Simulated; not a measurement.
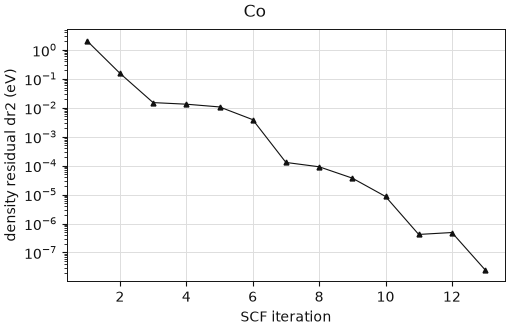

The plot shows the SCF iterations of a calculation: density residual dr2. dr2 is the charge part; the magnetisation has a residual of its own.

Program: an electronic-structure code.

```
crystal:
  lattice:
    - [2.47300801, 0.0, 0.0]
    - [-1.236504005, 2.1416877604, 0.0]
    - [0.0, 0.0, 4.034628887]
  atoms:
    - { symbol: Co, position: [0.6666666667, 0.3333333333, 0.2567336481], spin: 2.1 }
    - { symbol: Co, position: [0.3333333333, 0.6666666667, 0.7432663519], spin: 2.1 }
basis:
  ecutwfc: 500
kpoints:
  mp_grid: { grid: [30, 30, 16] }
hamiltonian:
  xc: r2scan
scf:
  occupations: { method: gaussian, width: 0.15 }
output:
  forces: true
  stress: true
  eigenvalues: true
  populations: true
  write_density: true
  write_potential: true
  elf: true
  volumetric_format: npy
magnetization:
  spin_polarized: true
```

Command:
```bash
dft run input.yaml --threads 1 --pin off --max-ram 2560MiB --backend cpu --events-out ev --progress --plain --runs-dir out
```

How did this run end?

It was still iterating, at step 13, when the time limit ended it. The residual goes from 2.1 at the first step to 2.5 × 10⁻⁸ at the last.

Run time: the r2SCAN single point behind this (2 atoms in its input) was stopped at its time limit after 6.8 min of wall time on one thread of Intel Xeon at 2.5 GHz (Skylake/Cascade Lake), with a peak memory of 1.4 GiB. The host was shared with other jobs. The program was a development build.
